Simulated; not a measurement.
# TlCl2O2: from a guess to a relaxed structure, part 3 of 4

Aim: relax a trial structure of TlCl2O2 and see where it ends.

DFT PBE, scalar-relativistic, plane waves, PAW. Earlier steps stand in the parts before.

## Step 4: Full relaxation

The end of the coarse run is the new start.

input.yaml

```yaml
crystal:
  lattice:
    - [3.9974119921, 0.0, 0.0]
    - [0.0, 3.9974119921, 0.0]
    - [0.0, 0.0, 33.10085568]
  atoms:
    - { symbol: Tl, position: [0.0, 0.0, 0.3003632831] }
    - { symbol: Cl, position: [0.0, 0.0, 0.2143284625] }
    - { symbol: Cl, position: [0.0, 0.0, 0.374559503] }
    - { symbol: O, position: [0.0, 0.5, 0.273631363] }
    - { symbol: O, position: [0.5, 0.0, 0.273631363] }
  periodic: [true, true, false]
basis:
  ecutwfc: 420
kpoints:
  mp_grid: { grid: [10, 10, 1] }
hamiltonian:
  xc: pbe
scf:
  occupations: { method: gaussian, width: 0.1 }
output:
  forces: true
  stress: true
  eigenvalues: true
  write_density: true
  write_potential: true
  elf: true
  volumetric_format: npy
relax:
  adjacent_minimum: "off"
  f_tol: 0.01
  max_steps: 80
  cell: { stress_2d_tol: 0.02 }
```

On the command line:

```console
dft run input.yaml --threads 1 --pin off --max-ram 2560MiB --backend cpu --events-out ev --progress --plain --runs-dir out
```

Standard output:

```text
Warning: crystal.periodic: the lattice vector that does not repeat stood 0.000° off the slab's normal, 33.101 Å along it as the deck builds it. The run solves the slab on a vector along the normal, 34.408 Å long, with every atom where it was (on the deck's vector they left 27.80 Å outside them, and the widest stretch free of ions among them is 2.46 Å). A fractional position that the run reports is one of the run's cell, which starts as this one, and not of the deck's: it goes into a deck with that cell's vectors. The slab on that cell runs as it stands in a deck that lists each atom with its symbol and moment, types crystal.periodic and leaves out crystal.checkpoint, crystal.saddle_side, crystal.structure_sha256, crystal.space_group, crystal.setting, crystal.reduce_to_primitive, crystal.supercell, crystal.defects and each atom's wyckoff. Where those keys changed the vectors of the plane, lay the indices of each lattice_plane and lattice_line anew on these rows. Along the normal they count this vector already. An outside_sphere can name other atoms there (type this run's as sites). In the order of the run's atom list the slab is: crystal.lattice: [[3.9974119921, 0.0, 0.0], [0.0, 3.9974119921, 0.0], [0.0, 0.0, 34.407569094093475]]; position: [0.0, 0.0, 0.2889562368755313]; position: [0.0, 0.0, 0.20618880357190514]; position: [0.0, 0.0, 0.3603346699230739]; position: [0.0, 0.5, 0.2632395282391375]; position: [0.5, 0.0, 0.2632395282391375];
Warning: RAYON_NUM_THREADS=1 ignored (pool sized by the plan → 1); use --threads N
crystal.periodic: the lattice vector that does not repeat stood 0.000° off the slab's normal, 33.101 Å along it as the deck builds it. The run solves the slab on a vector along the normal, 34.408 Å long, with every atom where it was (on the deck's vector they left 27.80 Å outside them, and the widest stretch free of ions among them is 2.46 Å). A fractional position that the run reports is one of the run's cell, which starts as this one, and not of the deck's: it goes into a deck with that cell's vectors. The slab on that cell runs as it stands in a deck that lists each atom with its symbol and moment, types crystal.periodic and leaves out crystal.checkpoint, crystal.saddle_side, crystal.structure_sha256, crystal.space_group, crystal.setting, crystal.reduce_to_primitive, crystal.supercell, crystal.defects and each atom's wyckoff. Where those keys changed the vectors of the plane, lay the indices of each lattice_plane and lattice_line anew on these rows. Along the normal they count this vector already. An outside_sphere can name other atoms there (type this run's as sites). In the order of the run's atom list the slab is: crystal.lattice: [[3.9974119921, 0.0, 0.0], [0.0, 3.9974119921, 0.0], [0.0, 0.0, 34.407569094093475]]; position: [0.0, 0.0, 0.2889562368755313]; position: [0.0, 0.0, 0.20618880357190514]; position: [0.0, 0.0, 0.3603346699230739]; position: [0.0, 0.5, 0.2632395282391375]; position: [0.5, 0.0, 0.2632395282391375];
Engine: dft, x86_64-unknown-linux-gnu
Pseudopotentials: kind: paw
Pseudopotential: Tl, paw, valence charge 13, recommended cutoff 420 eV (normal), Tl.paw
Pseudopotential: Cl, paw, valence charge 7, recommended cutoff 420 eV (normal), Cl.paw
Pseudopotential: O, paw, valence charge 6, recommended cutoff 420 eV (normal), O.paw
Functional definition: PBE
  parameter kappa = 0.804
  parameter beta = 0.06672455060314922
  exchange = pbe_x(kappa = kappa, mu = beta*pi^2/3)
  correlation = pbe_c(beta = beta)
Crystal: 5 atoms, lattice volume = 549.809 Å³
Basis set: ecut = 420 eV, 10795 PW (Γ), exchange–correlation on 54×54×480 points (8 copies of the dense FFT grid, shifted against one another)
Bands: 25, of which v1, the nominal top of the filled ones, is band 20 counted from 1 (19 counted from 0)
Symmetry: 8 space group operations
Space group: P4mm (ITA 99), of the structure as read, at distance tolerance 8.2e-5 Å
k-points: 21 of 100
Non-local potential: Tl, projectors of the file, l = 0: 2, l = 1: 2, l = 2: 2, l = 3: 1
Non-local potential: Cl, projectors of the file, l = 0: 2, l = 1: 2, l = 2: 2
Non-local potential: O, projectors of the file, l = 0: 2, l = 1: 2, l = 2: 1
PAW form: soft (Blöchl's): semilocal exchange-correlation on the pseudo side does not see the compensation charge
PAW one-centre angular grid: Tl, 590 points (default); XC on 64 Gauss nodes
PAW one-centre angular grid: Cl, 110 points (default); XC on 64 Gauss nodes
PAW one-centre angular grid: O, 110 points (default); XC on 64 Gauss nodes
Initial density: superposition of atomic densities (neutral atoms: chi_scale 0, normalization atom), corrected by the library's trained network
Initial wavefunctions: pseudopotential atomic-orbital guess
Functional: x = pbe(κ = 0.804, μ = 0.2195149727645171), c = pbe(β = 0.06672455060314922)
SCF iter   1: F=—  HF=-14730.434619 eV  |F-HF|=—  |Δ(HF+E_count)|=         —  Δρ=5.27e-3  dr2=3.34e-1  ethr=1.77e-3  ⟨swp⟩=9.9  Hψ=3354  notcnv=0
preconditioner: auto → LDOS  [metal: Δε(μ)=0.012 eV  Ē_g=11.490 eV  σ=0.100 eV  W_gap=0.07  n_scr=54 (ndim 8)  ℏωp=9.9 eV  f_vac=0.764  D(μ)=10.52/eV (n_scr^D=64)  β→1.0]
SCF iter   2: F=—  HF=-14730.416164 eV  |F-HF|=—  |Δ(HF+E_count)|=   1.85e-2  Δρ=3.13e-3  dr2=8.50e-2  ethr=8.56e-4  ⟨swp⟩=2.3  Hψ=795  notcnv=0
SCF iter   3: F=—  HF=-14730.412666 eV  |F-HF|=—  |Δ(HF+E_count)|=   3.50e-3  Δρ=9.49e-4  dr2=9.42e-3  ethr=2.18e-4  ⟨swp⟩=1.8  Hψ=555  notcnv=0
SCF iter   4: F=—  HF=-14730.412998 eV  |F-HF|=—  |Δ(HF+E_count)|=   3.33e-4  Δρ=2.95e-4  dr2=1.10e-3  ethr=2.42e-5  ⟨swp⟩=2.1  Hψ=733  notcnv=0
SCF iter   5: F=—  HF=-14730.413017 eV  |F-HF|=—  |Δ(HF+E_count)|=   1.89e-5  Δρ=5.78e-5  dr2=1.02e-4  ethr=2.83e-6  ⟨swp⟩=1.9  Hψ=713  notcnv=0
SCF iter   6: F=—  HF=-14730.413036 eV  |F-HF|=—  |Δ(HF+E_count)|=   1.90e-5  Δρ=2.16e-5  dr2=8.73e-6  ethr=2.60e-7  ⟨swp⟩=2.5  Hψ=934  notcnv=0
SCF iter   7: F=—  HF=-14730.413215 eV  |F-HF|=—  |Δ(HF+E_count)|=   1.79e-4  Δρ=1.19e-5  dr2=5.48e-6  ethr=2.24e-8  ⟨swp⟩=2.9  Hψ=1092  notcnv=0
SCF iter   8: F=—  HF=-14730.413216 eV  |F-HF|=—  |Δ(HF+E_count)|=   5.49e-7  Δρ=3.18e-6  dr2=3.20e-7  ethr=1.41e-8  ⟨swp⟩=1.1  Hψ=527  notcnv=0
SCF iter   9: F=-14730.413216 eV  HF=-14730.413216 eV  |F-HF|=2.15e-8  |Δ(HF+E_count)|=   2.63e-7  Δρ=1.26e-6  dr2=1.31e-8  ethr=2.56e-10  ⟨swp⟩=18.1  Hψ=5316  notcnv=0
SCF 1 converged in 9 iterations: F = -14730.413216 eV  dr2 = 1.31e-8
relax step   1: F+E_penalty+E_count = -14730.41321579 eV  Δ(F+E_penalty+E_count) = +0.000e0 eV  max|allowed force component| = 3.721e-2 eV/Å  Δτ_max = 0.0000 Å  P = +0.062 N/m  Ω = 549.809 Å³  fix = [c, alpha, beta]  reactions: c +0.000 N/m  (9 SCF iters, dr2 threshold 1.00e-7 eV, accepted)
Crystal: 5 atoms, lattice volume = 550.161 Å³
Initial density: handed on by an earlier stage of this run
Initial wavefunctions: those handed on with the density
iter 1 solved again at ethr=8.89e-7 eV; its pass at ethr=3.10e-3 eV (dr2=3.47e-4 eV) is discarded
SCF iter   1: F=—  HF=-14730.413013 eV  |F-HF|=—  |Δ(HF+E_count)|=         —  Δρ=1.89e-4  dr2=3.41e-4  ethr=8.89e-7  ⟨swp⟩=1.0  Hψ=2507  notcnv=0
preconditioner: auto → LDOS  [metal: Δε(μ)=0.016 eV  Ē_g=11.432 eV  σ=0.100 eV  W_gap=0.09  n_scr=54 (ndim 8)  ℏωp=9.9 eV  f_vac=0.763  D(μ)=9.79/eV (n_scr^D=54)  β→1.0]
SCF iter   2: F=—  HF=-14730.412984 eV  |F-HF|=—  |Δ(HF+E_count)|=   2.97e-5  Δρ=7.80e-5  dr2=5.77e-5  ethr=8.74e-7  ⟨swp⟩=1.0  Hψ=525  notcnv=0
SCF iter   3: F=—  HF=-14730.413178 eV  |F-HF|=—  |Δ(HF+E_count)|=   1.94e-4  Δρ=3.83e-5  dr2=5.02e-6  ethr=1.48e-7  ⟨swp⟩=2.3  Hψ=779  notcnv=0
SCF iter   4: F=—  HF=-14730.413180 eV  |F-HF|=—  |Δ(HF+E_count)|=   1.66e-6  Δρ=5.24e-6  dr2=1.69e-7  ethr=1.29e-8  ⟨swp⟩=2.3  Hψ=905  notcnv=0
SCF iter   5: F=-14730.413181 eV  HF=-14730.413181 eV  |F-HF|=1.75e-7  |Δ(HF+E_count)|=   1.02e-6  Δρ=1.34e-6  dr2=1.94e-8  ethr=2.22e-10  ⟨swp⟩=15.9  Hψ=5179  notcnv=0
SCF 2 converged in 5 iterations: F = -14730.413181 eV  dr2 = 1.94e-8
relax step   2: F+E_penalty+E_count = -14730.41318098 eV  Δ(F+E_penalty+E_count) = +3.481e-5 eV  max|allowed force component| = 1.096e-2 eV/Å  Δτ_max = 0.0030 Å  P = +0.017 N/m  Ω = 550.161 Å³  energy of the carried Pulay correction = -1.079e-4 eV  fix = [c, alpha, beta]  reactions: c +0.000 N/m  (5 SCF iters, dr2 threshold 8.65e-8 eV, accepted)
Crystal: 5 atoms, lattice volume = 550.292 Å³
iter 1 solved again at ethr=7.30e-7 eV; its pass at ethr=3.10e-3 eV (dr2=2.85e-4 eV) is discarded
SCF iter   1: F=—  HF=-14730.412975 eV  |F-HF|=—  |Δ(HF+E_count)|=         —  Δρ=1.14e-4  dr2=2.83e-4  ethr=7.30e-7  ⟨swp⟩=1.0  Hψ=2502  notcnv=0
preconditioner: auto → LDOS  [metal: Δε(μ)=0.016 eV  Ē_g=11.431 eV  σ=0.100 eV  W_gap=0.09  n_scr=54 (ndim 8)  ℏωp=9.9 eV  f_vac=0.763  D(μ)=9.81/eV (n_scr^D=54)  β→1.0]
SCF iter   2: F=—  HF=-14730.412960 eV  |F-HF|=—  |Δ(HF+E_count)|=   1.54e-5  Δρ=3.11e-5  dr2=2.23e-5  ethr=7.27e-7  ⟨swp⟩=1.0  Hψ=525  notcnv=0
SCF iter   3: F=—  HF=-14730.413004 eV  |F-HF|=—  |Δ(HF+E_count)|=   4.40e-5  Δρ=1.70e-5  dr2=8.78e-7  ethr=5.71e-8  ⟨swp⟩=2.0  Hψ=637  notcnv=0
SCF iter   4: F=—  HF=-14730.413153 eV  |F-HF|=—  |Δ(HF+E_count)|=   1.49e-4  Δρ=2.45e-6  dr2=1.24e-7  ethr=2.25e-9  ⟨swp⟩=3.0  Hψ=984  notcnv=0
iter 5 did not close the SCF: its close was put off until two iterations running show no level that it waits for move by more than its bar (scf_convergence_deferred on its scf_iter line)
SCF iter   5: F=-14730.413153 eV  HF=-14730.413153 eV  |F-HF|=3.25e-8  |Δ(HF+E_count)|=   2.09e-7  Δρ=5.96e-7  dr2=2.91e-9  ethr=1.92e-11  ⟨swp⟩=12.8  Hψ=4969  notcnv=0
SCF iter   6: F=-14730.413153 eV  HF=-14730.413153 eV  |F-HF|=9.98e-9  |Δ(HF+E_count)|=   2.45e-8  Δρ=1.64e-7  dr2=1.68e-10  ethr=7.47e-12  ⟨swp⟩=9.2  Hψ=3897  notcnv=0
SCF 3 converged in 6 iterations: F = -14730.413153 eV  dr2 = 1.68e-10
relax step   3: F+E_penalty+E_count = -14730.41315325 eV  Δ(F+E_penalty+E_count) = +2.773e-5 eV  max|allowed force component| = 4.094e-3 eV/Å  Δτ_max = 0.0007 Å  P = +0.003 N/m  Ω = 550.292 Å³  energy of the carried Pulay correction = -1.480e-4 eV  fix = [c, alpha, beta]  reactions: c +0.000 N/m  (6 SCF iters, dr2 threshold 7.50e-9 eV, accepted)
Initial wavefunctions: pseudopotential atomic-orbital guess (no wavefunctions were taken with the density)
iter 1 solved again at ethr=8.36e-7 eV; its pass at ethr=3.10e-3 eV (dr2=3.26e-4 eV) is discarded
SCF iter   1: F=—  HF=-14730.412877 eV  |F-HF|=—  |Δ(HF+E_count)|=         —  Δρ=1.20e-5  dr2=2.16e-7  ethr=8.36e-7  ⟨swp⟩=5.0  Hψ=5404  notcnv=0
eigensolver tolerance schedule: the retry pair's looser diagonalisation over-reported the residual by 1506.25 of it (diagonalisation noise at 0.68 of the residual, at the tolerance the schedule requests for it); recorded, not acted on — ethr = c·dr2/N_el stays at c = 1.0e-1
preconditioner: auto → LDOS  [metal: Δε(μ)=0.016 eV  Ē_g=11.428 eV  σ=0.100 eV  W_gap=0.09  n_scr=54 (ndim 8)  ℏωp=9.9 eV  f_vac=0.763  D(μ)=9.83/eV (n_scr^D=54)  β→1.0]
SCF iter   2: F=—  HF=-14730.413312 eV  |F-HF|=—  |Δ(HF+E_count)|=   4.36e-4  Δρ=3.91e-6  dr2=1.40e-7  ethr=5.55e-10  ⟨swp⟩=4.1  Hψ=1537  notcnv=0
SCF iter   3: F=—  HF=-14730.413307 eV  |F-HF|=—  |Δ(HF+E_count)|=   4.92e-6  Δρ=1.70e-6  dr2=3.24e-8  ethr=3.58e-10  ⟨swp⟩=1.0  Hψ=526  notcnv=0
SCF iter   4: F=—  HF=-14730.413312 eV  |F-HF|=—  |Δ(HF+E_count)|=   4.22e-6  Δρ=7.58e-7  dr2=6.69e-9  ethr=8.31e-11  ⟨swp⟩=1.9  Hψ=561  notcnv=0
SCF iter   5: F=—  HF=-14730.413312 eV  |F-HF|=—  |Δ(HF+E_count)|=   7.83e-7  Δρ=1.45e-7  dr2=4.89e-10  ethr=1.71e-11  ⟨swp⟩=2.3  Hψ=737  notcnv=0
SCF iter   6: F=—  HF=-14730.413312 eV  |F-HF|=—  |Δ(HF+E_count)|=   4.48e-9  Δρ=5.04e-8  dr2=5.25e-11  ethr=1.25e-12  ⟨swp⟩=2.0  Hψ=744  notcnv=0
SCF iter   7: F=-14730.413312 eV  HF=-14730.413312 eV  |F-HF|=3.70e-9  |Δ(HF+E_count)|=   2.07e-8  Δρ=1.56e-8  dr2=1.13e-12  ethr=1.00e-12  ⟨swp⟩=12.0  Hψ=3800  notcnv=0
SCF 4 converged in 7 iterations: F = -14730.413312 eV  dr2 = 1.13e-12
relax step   4: F+E_penalty+E_count = -14730.41331236 eV  Δ(F+E_penalty+E_count) = -1.591e-4 eV  max|allowed force component| = 4.087e-3 eV/Å  Δτ_max = 0.0000 Å  P = +0.004 N/m  Ω = 550.292 Å³  fix = [c, alpha, beta]  reactions: c +0.000 N/m  stress off target by 4.27e-3 N/m on what of the cell is left free  SCF on the basis re-selected at this cell (its energy is not comparable with the rows above)  (7 SCF iters)
basis re-selected at this cell: Δ(F+E_penalty+E_count) = -1.591e-4 eV, ΔP = +0.002 N/m vs the last step (what re-selecting the basis moved, of the pressure what is left beyond the Pulay correction that the steps carried, after the strain that the cell walked since its last selection, with what the two solves' SCF thresholds leave and, on support functions, any second-order correction that the steps lacked; it is no measure of the basis error at this ecutwfc). This SCF's stress stands 4.27e-3 N/m from its target on what of the cell is left free (relax.cell.stress_2d_tol is 2.00e-2 N/m) and its largest allowed force component is 4.09e-3 eV/Å (relax.f_tol is 1.00e-2 eV/Å): within both
WARN: The output density's exchange-correlation potential varies sharply where the density is thin. Do not read a vacuum level from v_tot or v_xc, or from such a field of the output density. On a cell that repeats whose density bears no net charge and no dipole along the vacuum's axis use v_es (v_loc + v_h of the components); under efield.dipole_correction with no amplitude use v_es + v_field, which holds any external_charges[].barrier, or the levels of the report's work_function block, which leave it out; under a non-zero efield.amplitude the vacuum is tilted and has no level; on a cell that repeats and bears such a dipole with no correction it is tilted too, and efield.dipole_correction with no amplitude gives each side of its ramp a level where efield: is served; in a cell that repeats whose density bears a net charge (total_charge, or a fill off its count) it is curved and has none; of a slab under crystal.periodic whose density bears no net charge use v_es, which has a level on each side, short of where the two are joined; of another it falls or rises all the way out and has none; of a slab beside external_charges read slab_vacuum_level instead, which it has where they leave it neutral. The grid or the basis barely resolves most such structure, and the values can differ between equally converged runs; as a rule a tighter scf.convergence.dr2_threshold does not remove it. Where the density itself ripples (under the LDA too) a higher basis.ecutwfc lessens it. The files hold the spikes' plane waves up to the density's cutoff. Files: v_tot_of_output_density and the like, and their columns of v_z.tsv (output.write_potential); v_xc_of_output_density and the like, and their columns of v_comp_z.tsv (output.write_potential_components). Measured: with its Gaussian average of σ = 0.25 Å subtracted twice, the exchange-correlation potential is over 0.1 eV at 40 of the grid points where the equally averaged density (valence and model cores) is under 1e-3 e/Å³, and 0.572 eV at the most among them, at an averaged density of 9.2e-4 e/Å³. The input density's (outcome.potential() and, of a run that writes arrays, v_tot and v_xc) is over 0.1 eV, so measured, at 40 points of its own thin density, 0.568 eV at the most. See output.write_potential in the manual, Limitations
SCF converged after 7 iterations
Free energy (F): -14730.413312 eV
Harris-Foulkes:  -14730.413312 eV  (|F-HF|=3.70e-9)
Internal energy: -14730.364155 eV  (E = F + TS)
E sigma→0 (E₀):  -14730.388734 eV
Entropy (-TS):   -0.049157 eV (-9.831 meV/atom)
Fermi energy:    -8.022149 eV
--- Per-component energies (eV) ---
  E_band       = -554.553844
  E_kinetic    = 996.511935
  E_local      = -60106.356397  (includes V_loc(G=0)·N_el)
  E_nonlocal   = 472.734812
  E_hartree    = 29495.250376
  E_xc         = -581.061045
  E_vxc        = -559.767233  (∫ρ·V_xc dr)
  E_paw        = -11804.832224  (= ΣΔE_a)
  E_vpaw       = -348.182392  (= ΣTr[D̂ρ^β])
  E_aug_tail   = 0.004715  (compensation charges beyond the density's cutoff)
  E_ewald      = 26797.383672
  E_smearing   = -0.049157  (= −TS)
  E_closure    = 0.000000  (closes the sum)
  Σ components = -14730.413312   (vs F -14730.413312, Δ=0.00e0)
--- Forces (eV/Å), atoms counted from 1 ---
  atom   1  Tl     0.00000000     0.00000000     0.00408665
  atom   2  Cl     0.00000000     0.00000000     0.00210993
  atom   3  Cl    -0.00000000    -0.00000000    -0.00162817
  atom   4  O     -0.00000000     0.00000000    -0.00228413
  atom   5  O      0.00000000    -0.00000000    -0.00228413
  max |Σ_I F_I| component: 1.36e-7 eV/Å
--- 2D stress c σ (N/m, compression-positive) ---
        0.004268      -0.000000      -0.000000
       -0.000000       0.004268       0.000000
       -0.000000       0.000000       0.000000
  P = ½ c Tr σ = 0.0043 N/m
--- Band table (eV; the first three rows and the last of 21) ---
  k-point 0: bands = ["-25.0641", "-24.2616", "-21.1332", "-20.9575", "-17.7865", "-17.7865", "-17.3893", "-17.3852", "-16.8587", "-11.8505", "-10.5522", "-10.5522", "-9.4321", "-8.6150", "-8.3451", "-8.3194", "-8.3194", "-8.2790", "-8.2790", "-8.0453", "-8.0453", "-5.1954", "-1.1906 (-1.1906°)", "-0.5811", "-0.0016"]
  k-point 1: bands = ["-25.0351", "-24.2685", "-21.1281", "-20.9527", "-17.7956", "-17.7849", "-17.3947", "-17.3788", "-16.8656", "-11.8998", "-10.6319", "-10.5197", "-9.3681", "-8.7390", "-8.5609", "-8.3333", "-8.3035", "-8.2755", "-8.1961", "-8.0422", "-8.0097", "-5.0877", "-1.0330 (-1.0330°)", "-0.4937", "0.0629"]
  k-point 2: bands = ["-24.9545", "-24.2907", "-21.1151", "-20.9407", "-17.8000", "-17.7804", "-17.4193", "-17.3570", "-16.9004", "-12.0725", "-10.6998", "-10.4315", "-9.3414", "-9.0686", "-8.6607", "-8.4414", "-8.3817", "-8.2599", "-8.1523", "-8.0319", "-7.9330", "-4.8287", "-0.6247 (-0.6247°)", "-0.2396", "0.1311"]
  k-point 20: bands = ["-24.3988", "-24.3988", "-21.0477", "-20.8702", "-17.9112", "-17.6088", "-17.3559", "-17.1874", "-17.1874", "-14.3566", "-10.0766", "-10.0766", "-9.9320", "-9.7197", "-8.8731", "-8.8731", "-8.2029", "-8.1938", "-8.1938", "-7.9395", "-7.6057", "-3.6254", "-0.1586", "-0.1586", "0.4612"]
  ° read free of the cell's end (the report's vacuum.weakly_bound_levels)
--- Relaxed structure (3 steps of the walk, 3 accepted, 1 SCFs on fresh bases) ---
  F+E_penalty+E_count = -14730.41331236 eV   max|allowed force component| = 4.087e-3 eV/Å   (the final SCF, on the basis selected at the relaxed cell)
  cell:  # Å, volume = 550.2920 Å³
    - [3.9991675449225608, 0.0, 1.1037655643291028e-128]
    - [0.0, 3.9991675449225608, 0.0]
    - [9.50061939909861e-128, 0.0, 34.407569094093475]
  atoms:
    - { symbol: Tl, position: [7.699673685015688e-34, 0.0, 0.28902296906626784] }
    - { symbol: Cl, position: [5.817665060402937e-34, 0.0, 0.20612270806269872] }
    - { symbol: Cl, position: [5.776260870661456e-34, 0.0, 0.36033915032018543] }
    - { symbol: O, position: [1.9143791729560909e-34, 0.5, 0.2632369696998166] }
    - { symbol: O, position: [0.5, 0.0, 0.2632369696998166] }
```

Run time: 4.1 min. Hardware: 1 thread of Intel Xeon at 2.50GHz (Skylake/Cascade Lake), shared host; peak memory 0.72 GiB.

Step by step:

```
step  energy from step 1 (eV/cell)  largest force component (eV/Å)  area (Å²)
   1                        0.0000                          0.0372     15.979
   2                        0.0000                          0.0110     15.990
   3                        0.0001                          0.0041     15.993
   4                       -0.0001                          0.0041     15.993
```

Step 1 is the start. The plane-wave basis is chosen anew at step 4, where the geometry repeats and the energy can jump. The program itself set the box along c to 34.4 Å, to cut off the images.

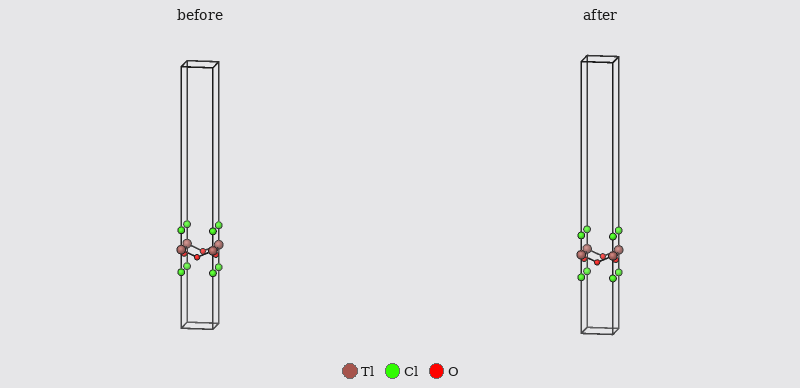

The sheet before (left) and after (right) the relaxation, at one scale.

```
                                               before          after
                                 a (Å)          3.997          3.999
                                 b (Å)          3.997          3.999
                                 γ (°)           90.0           90.0
                        area (Å²/atom)           3.20           3.20
thickness between outermost nuclei (Å)           5.30           5.31
                 shortest distance (Å)          2.186          2.188
                           layer group  p4mm (No. 55)  p4mm (No. 55)
```

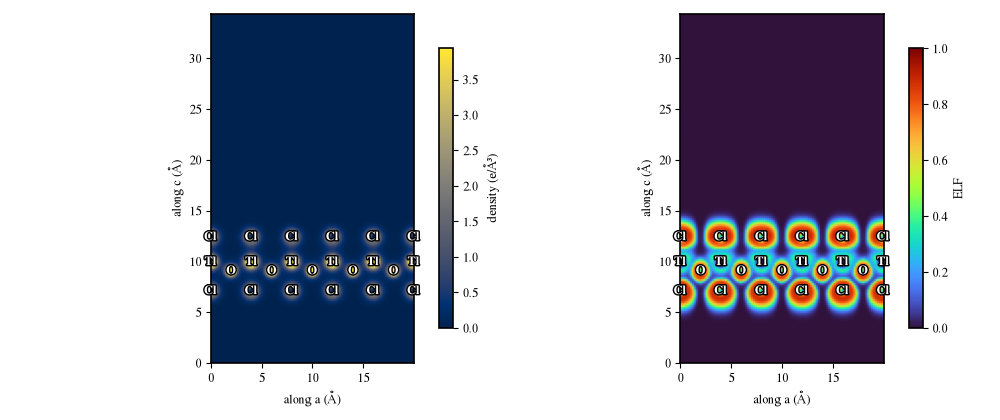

Density (left) and ELF (right) in a lattice plane of the grid's cell (edges 4.00 and 34.41 Å, at 0.000 of the third edge), which holds Tl and Cl and O. Only atoms in the plane are labelled; the density scale stops at 3.94 e/Å³. Both are smooth fields of the valence electrons: close to the nuclei they are not physical.

Maxima of ELF outside the ion cores: 0.90 beside Cl, off the lines to its neighbours, 0.8 Å from Cl; 0.88 in the shell around Cl, 0.8 Å from Cl; 0.86 beside O, off the lines to its neighbours, 0.6 Å from O.

[end of part 3 of 4]
